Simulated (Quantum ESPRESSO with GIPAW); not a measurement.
# ¹⁹F MAS NMR of K₂ZrF₆ from first principles

K₂ZrF₆ in the orthorhombic space group Cmcm. GIPAW with PBEsol, as programmed for Quantum ESPRESSO, gave the shielding tensors, after the atoms had been relaxed in the given cell. A straight line, fitted to 14 measured shifts of other solids with a scatter of 7.1 ppm, turns shielding into shift; the zero is CFCl₃. The spectrum is drawn from the tensors for spinning at 60 kHz in 11.7 T, with lines 2.0 ppm wide; couplings between nuclei are left out.

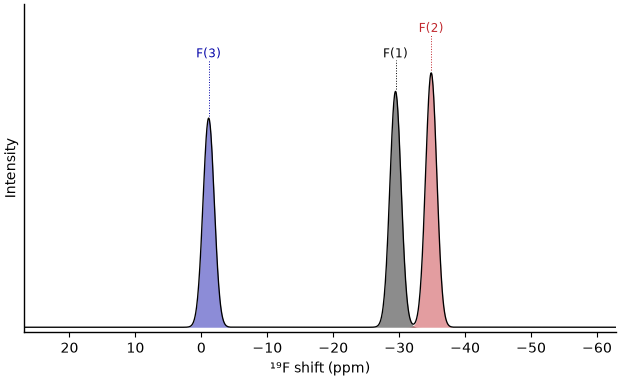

| site | neighbours | atoms in the computed cell | shift (ppm) |
| --- | --- | --- | --- |
| F(3) | one Zr and four K at 2.04 to 2.92 Å | 4 | −1.1 |
| F(1) | one Zr and four K at 2.10 to 2.72 Å | 4 | −29.5 |
| F(2) | two Zr and three K at 2.13 to 3.37 Å | 4 | −34.9 |

The areas stand as 1 : 1 : 1, as the numbers of atoms on the sites do. The scale runs to the left, so the line farthest to the right belongs to the most shielded site, F(2). Spinning sidebands, none over 10 % of the strongest line, lie outside the window.

Wall times in the study that this comes from, which may hold more runs than are used here (PBEsol, K2ZrF6, 18 atoms, k-mesh 3×3×2, cutoff 55 Ry), all on 8 MPI ranks of Arm Neoverse V1, shared host:

| program | run | wall time |
| --- | --- | --- |
| Quantum ESPRESSO's pw.x | SCF | 58 s |
| Quantum ESPRESSO's gipaw.x | NMR shieldings | 12 min |

Each time is that of one step. Some steps read the files of earlier runs, which need not all be listed here.

[This study's Quantum ESPRESSO runs used a patched development version (8.0dev).]
